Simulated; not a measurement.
# MgO2: single-point calculation

System: MgO2 (R-3m, 12 atoms in the cell).
Method: DFT, PBEsol, plane waves, PAW, no spin polarisation.

The structure derives from a Materials Project entry. Some settings of this run were made unusual or wrong on purpose.

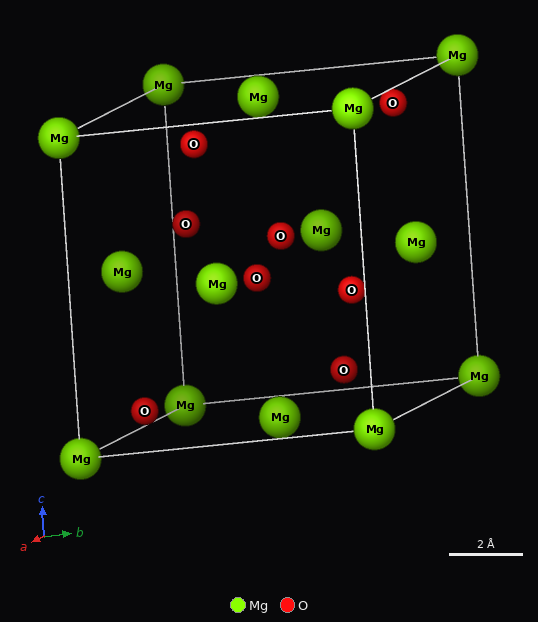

Figure 1. The input geometry (ball-and-stick view of the cell of the calculation, seen slightly off an axis). An atom can appear more than once, as a periodic image.

### The input
```yaml
crystal:
  lattice:
    - [-5.98598509, -3.4560101, 6.53348351]
    - [5.98598509, -3.4560101, 6.53348351]
    - [0.0, 6.91202021, 6.53348351]
  atoms:
    - { symbol: Mg, position: [0.0, 0.0, 0.0] }
    - { symbol: Mg, position: [0.5, 0.5, 0.0] }
    - { symbol: Mg, position: [0.5, 0.0, 0.5] }
    - { symbol: Mg, position: [0.0, 0.5, 0.5] }
    - { symbol: O, position: [0.4291433732, 0.4291433732, 0.4291433732] }
    - { symbol: O, position: [0.9291433732, 0.9291433732, 0.4291433732] }
    - { symbol: O, position: [0.9291433732, 0.4291433732, 0.9291433732] }
    - { symbol: O, position: [0.4291433732, 0.9291433732, 0.9291433732] }
    - { symbol: O, position: [0.5708566268, 0.5708566268, 0.5708566268] }
    - { symbol: O, position: [0.0708566268, 0.0708566268, 0.5708566268] }
    - { symbol: O, position: [0.0708566268, 0.5708566268, 0.0708566268] }
    - { symbol: O, position: [0.5708566268, 0.0708566268, 0.0708566268] }
basis:
  ecutwfc: 420
kpoints:
  mp_grid: { grid: [6, 6, 6] }
hamiltonian:
  xc: pbesol
scf:
  occupations: { method: gaussian, width: 0.05 }
  max_iter: 100
output:
  forces: true
  eigenvalues: true
  stress: true
```

Machine: 2 threads of Intel Xeon @ 2.50GHz (Skylake/Cascade Lake), 32 GiB of memory available, shared host.

Launch command:
```bash
dft run input.yaml --threads 2 --pin off --max-ram 5120MiB --backend cpu --events-out ev --progress --plain --runs-dir out
```

### The program's output
```
Engine: dft, x86_64-unknown-linux-gnu
Pseudopotentials: kind: paw
Pseudopotential: Mg, paw, valence charge 10, recommended cutoff 420 eV (normal), Mg.paw
Pseudopotential: O, paw, valence charge 6, recommended cutoff 420 eV (normal), O.paw
Functional definition: PBEsol
  exchange = pbesol_x
  correlation = pbesol_c
Crystal: 12 atoms, lattice volume = 810.974 Å³
Basis set: ecut = 420 eV, 15855 PW (Γ), exchange–correlation on 128×128×128 points (8 copies of the dense FFT grid, shifted against one another)
Bands: 56, of which v1, the nominal top of the filled ones, is band 44 counted from 1 (43 counted from 0)
Symmetry: 48 space group operations
Space group: R-3m (ITA 166), of the structure as read, at distance tolerance 9.3e-5 Å
k-points: 32 of 216
Non-local potential: Mg, projectors of the file, l = 0: 3, l = 1: 2, l = 2: 1
Non-local potential: O, projectors of the file, l = 0: 2, l = 1: 2, l = 2: 1
PAW form: soft (Blöchl's): semilocal exchange-correlation on the pseudo side does not see the compensation charge
PAW frozen core: Mg, regenerated for the run's functional, and the local potential with it (the file was generated under x = pbe(κ = 0.804, μ = 0.2195149727645171), c = pbe(β = 0.06672455060314922))
PAW frozen core: O, regenerated for the run's functional, and the local potential with it (the file was generated under x = pbe(κ = 0.804, μ = 0.2195149727645171), c = pbe(β = 0.06672455060314922))
PAW one-centre angular grid: Mg, 110 points (default); XC on 64 Gauss nodes
PAW one-centre angular grid: O, 110 points (default); XC on 64 Gauss nodes
Initial density: superposition of atomic densities (neutral atoms: chi_scale 0, normalization atom), corrected by the library's trained network
Initial wavefunctions: pseudopotential atomic-orbital guess
Functional: x = pbesol(κ = 0.804, μ = 0.12345679012345678), c = pbesol(β = 0.046)
SCF iter   1: F=—  HF=-12082.400861 eV  |F-HF|=—  |Δ(HF+E_count)|=         —  Δρ=1.70e-2  dr2=1.55e0  ethr=1.77e-3  ⟨swp⟩=7.5  Hψ=6942  notcnv=0
preconditioner: auto → LDOS  [metal: Δε(μ)=0.006 eV  Ē_g=1.959 eV  σ=0.050 eV  W_gap=0.07  n_scr=92 (ndim 8)  ℏωp=8.2 eV  f_vac=0.442  D(μ)=43.21/eV (n_scr^D=420)  β→1.0]
SCF iter   2: F=—  HF=-12082.777764 eV  |F-HF|=—  |Δ(HF+E_count)|=   3.77e-1  Δρ=5.40e-2  dr2=6.58e0  ethr=1.77e-3  ⟨swp⟩=2.2  Hψ=2591  notcnv=0  defer=120  recentre
SCF iter   3: F=—  HF=-12082.303287 eV  |F-HF|=—  |Δ(HF+E_count)|=   4.74e-1  Δρ=1.20e-2  dr2=3.23e-1  ethr=1.77e-3  ⟨swp⟩=2.0  Hψ=1804  notcnv=0  defer=119
SCF iter   4: F=—  HF=-12082.261155 eV  |F-HF|=—  |Δ(HF+E_count)|=   4.21e-2  Δρ=6.11e-3  dr2=8.98e-2  ethr=3.67e-4  ⟨swp⟩=1.2  Hψ=2102  notcnv=0  defer=108
SCF iter   5: F=—  HF=-12082.269479 eV  |F-HF|=—  |Δ(HF+E_count)|=   8.32e-3  Δρ=9.31e-3  dr2=1.85e-1  ethr=1.02e-4  ⟨swp⟩=3.0  Hψ=2696  notcnv=0  defer=108
SCF iter   6: F=—  HF=-12082.254812 eV  |F-HF|=—  |Δ(HF+E_count)|=   1.47e-2  Δρ=3.25e-3  dr2=2.24e-2  ethr=1.02e-4  ⟨swp⟩=1.0  Hψ=1684  notcnv=0  defer=108
SCF iter   7: F=—  HF=-12082.252627 eV  |F-HF|=—  |Δ(HF+E_count)|=   2.18e-3  Δρ=8.24e-4  dr2=1.48e-3  ethr=2.55e-5  ⟨swp⟩=1.0  Hψ=1684  notcnv=0  defer=108
SCF iter   8: F=—  HF=-12082.252487 eV  |F-HF|=—  |Δ(HF+E_count)|=   1.40e-4  Δρ=2.72e-4  dr2=1.69e-4  ethr=1.68e-6  ⟨swp⟩=1.0  Hψ=1684  notcnv=0  defer=108
SCF iter   9: F=—  HF=-12082.252471 eV  |F-HF|=—  |Δ(HF+E_count)|=   1.60e-5  Δρ=3.95e-5  dr2=3.89e-6  ethr=1.92e-7  ⟨swp⟩=1.0  Hψ=1684  notcnv=0  defer=108
SCF iter  10: F=—  HF=-12082.252990 eV  |F-HF|=—  |Δ(HF+E_count)|=   5.18e-4  Δρ=1.44e-5  dr2=4.73e-7  ethr=4.42e-9  ⟨swp⟩=1.2  Hψ=1692  notcnv=0  defer=108
SCF iter  11: F=-12082.252990 eV  HF=-12082.252990 eV  |F-HF|=4.15e-9  |Δ(HF+E_count)|=   4.43e-8  Δρ=1.61e-6  dr2=8.52e-9  ethr=1.14e-10  ⟨swp⟩=12.1  Hψ=7050  notcnv=0
SCF 1 converged in 11 iterations: F = -12082.252990 eV  dr2 = 8.52e-9
  greatest PAW one-centre occupation: 1.000 electrons in one spin orbital (limit 2), on the Mg atom at site 3 (counted from 0), in its partial waves of l = 0
```

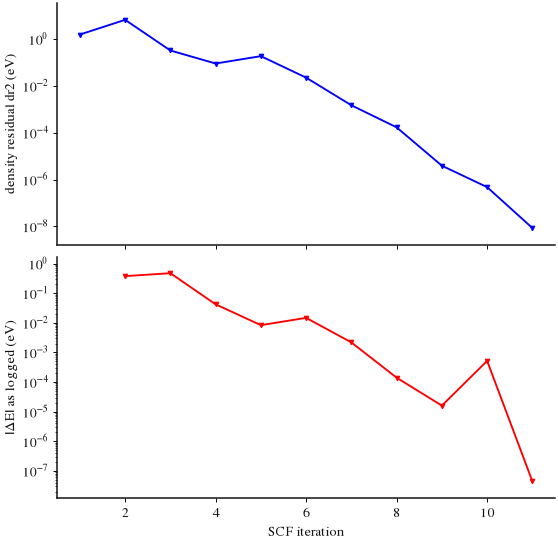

Figure 2. Convergence of the self-consistent field: density residual dr2 and size of the energy change against the SCF iteration. The residual falls unevenly and jumps up by a factor of two or more 2 times on the way down.

```
SCF converged after 11 iterations
Free energy (F): -12082.252990 eV
Harris-Foulkes:  -12082.252990 eV  (|F-HF|=4.15e-9)
Internal energy: -12082.126949 eV  (E = F + TS)
E sigma→0 (E₀):  -12082.189969 eV
Entropy (-TS):   -0.126041 eV (-10.503 meV/atom)
Fermi energy:    -3.923464 eV
--- Per-component energies (eV) ---
  E_band       = -2287.622703
  E_kinetic    = 1602.968320
  E_local      = -13107.659843  (includes V_loc(G=0)·N_el)
  E_nonlocal   = 783.005847
  E_hartree    = 4827.759555
  E_xc         = -647.983675
  E_vxc        = -829.433742  (∫ρ·V_xc dr)
  E_paw        = -2336.702764  (= ΣΔE_a)
  E_vpaw       = -392.038756  (= ΣTr[D̂ρ^β])
  E_aug_tail   = 0.017708  (compensation charges beyond the density's cutoff)
  E_ewald      = -3204.049849
  E_core_change = 0.517752  (= ΣΔE_core)
  E_smearing   = -0.126041  (= −TS)
  E_closure    = 0.000000  (closes the sum)
  Σ components = -12082.252990   (vs F -12082.252990, Δ=0.00e0)
--- Forces (eV/Å), atoms counted from 1 ---
  atom   1  Mg     0.00000000     0.00000000    -0.00000000
  atom   2  Mg    -0.00000000     0.00000000    -0.00000000
  atom   3  Mg    -0.00000000     0.00000000     0.00000000
  atom   4  Mg     0.00000000     0.00000000    -0.00000000
  atom   5  O     -0.00000000     0.00000000     0.48045672
  atom   6  O      0.00000000     0.00000000     0.48045672
  atom   7  O      0.00000000     0.00000000     0.48045672
  atom   8  O      0.00000000     0.00000000     0.48045672
  atom   9  O      0.00000000    -0.00000000    -0.48045672
  atom  10  O     -0.00000000    -0.00000000    -0.48045672
  atom  11  O      0.00000000    -0.00000000    -0.48045672
  atom  12  O      0.00000000    -0.00000000    -0.48045672
  max |Σ_I F_I| component: 1.11e-16 eV/Å
--- Stress (GPa, compression-positive) ---
       -3.104840      -0.000000       0.000000
        0.000000      -3.104840      -0.000000
        0.000000      -0.000000      -4.942211
  P = ⅓ Tr σ = -3.7173 GPa (-37.173 kbar)
--- Band table (eV; the first three rows and the last of 32) ---
  k-point 0: bands = ["-81.4923", "-81.4923", "-81.4923", "-81.4923", "-48.4363", "-48.4363", "-48.4363", "-48.4363", "-48.4294", "-48.4294", "-48.4294", "-48.4294", "-48.4294", "-48.4294", "-48.4294", "-48.4294", "-18.8904", "-18.8880", "-18.8880", "-18.8880", "-18.6787", "-18.6787", "-18.6787", "-18.6771", "-5.0205", "-4.8588", "-4.8588", "-4.8588", "-4.3840", "-4.3840", "-4.3840", "-4.2493", "-4.2493", "-4.2493", "-4.2287", "-4.2287", "-4.2287", "-4.1740", "-4.1740", "-3.9780", "-3.9543", "-3.9543", "-3.9297", "-3.9297", "-3.9297", "-3.8999", "-3.8999", "-3.8999", "-3.8160", "-3.3802", "-3.3802", "-3.3802", "-0.2224", "-0.2224", "-0.2224", "0.3239"]
  k-point 1: bands = ["-81.4923", "-81.4923", "-81.4923", "-81.4923", "-48.4363", "-48.4363", "-48.4363", "-48.4363", "-48.4294", "-48.4294", "-48.4294", "-48.4294", "-48.4294", "-48.4294", "-48.4294", "-48.4294", "-18.8903", "-18.8881", "-18.8880", "-18.8880", "-18.6787", "-18.6787", "-18.6786", "-18.6772", "-5.0103", "-4.8695", "-4.8542", "-4.8542", "-4.4131", "-4.4131", "-4.4002", "-4.2448", "-4.2448", "-4.2292", "-4.2253", "-4.2117", "-4.2075", "-4.2075", "-4.1779", "-3.9737", "-3.9524", "-3.9382", "-3.9382", "-3.9351", "-3.9311", "-3.8985", "-3.8927", "-3.8927", "-3.7812", "-3.4020", "-3.3772", "-3.3772", "-0.1933", "-0.1933", "-0.1774", "0.3170"]
  k-point 2: bands = ["-81.4923", "-81.4923", "-81.4923", "-81.4923", "-48.4363", "-48.4363", "-48.4363", "-48.4363", "-48.4294", "-48.4294", "-48.4294", "-48.4294", "-48.4294", "-48.4294", "-48.4294", "-48.4294", "-18.8898", "-18.8886", "-18.8880", "-18.8880", "-18.6787", "-18.6787", "-18.6783", "-18.6775", "-4.9819", "-4.8997", "-4.8445", "-4.8445", "-4.4583", "-4.4583", "-4.4078", "-4.3151", "-4.2396", "-4.2396", "-4.2157", "-4.1885", "-4.1749", "-4.1749", "-4.1403", "-4.0119", "-3.9504", "-3.9504", "-3.9474", "-3.9351", "-3.9045", "-3.8960", "-3.8833", "-3.8833", "-3.6818", "-3.4656", "-3.3712", "-3.3712", "-0.1170", "-0.1170", "-0.0450", "0.2957"]
  k-point 31: bands = ["-81.4923", "-81.4923", "-81.4923", "-81.4923", "-48.4363", "-48.4363", "-48.4363", "-48.4363", "-48.4294", "-48.4294", "-48.4294", "-48.4294", "-48.4294", "-48.4294", "-48.4294", "-48.4294", "-18.8889", "-18.8889", "-18.8889", "-18.8875", "-18.6802", "-18.6777", "-18.6777", "-18.6777", "-4.8706", "-4.8706", "-4.8706", "-4.8159", "-4.5957", "-4.5957", "-4.5957", "-4.4648", "-4.1874", "-4.1874", "-4.1696", "-4.1696", "-4.1696", "-3.9933", "-3.9933", "-3.9933", "-3.9831", "-3.9831", "-3.9831", "-3.9397", "-3.9397", "-3.8598", "-3.8598", "-3.8598", "-3.4706", "-3.4254", "-3.4254", "-3.4254", "-0.3742", "-0.3742", "-0.3742", "-0.2401"]
```

### What the run reported

| quantity | value |
| --- | --- |
| outcome | converged |
| space group (tolerance 0.01 Å) | R-3m (166) |
| electrons treated | 88 |
| free energy | −12082.2530 eV |
| Fermi energy | −3.923 eV |
| gap on the k-point mesh | none (metallic) |
| pressure | −3.72 GPa |
| largest force (length of the vector) | 0.480 eV/Å |
| wall time | 41 s (CPU time 81 s) |
| peak memory | 1.6 GiB |

### What went wrong

The input was spoiled on purpose: a lattice typed in bohr (`crystal.lattice`). Numbers in bohr are read as ångström, so the cell is 1.89 times too large and the atoms hardly bond. The run converged all the same; its numbers are those of the faulty input and shouldn't be used.
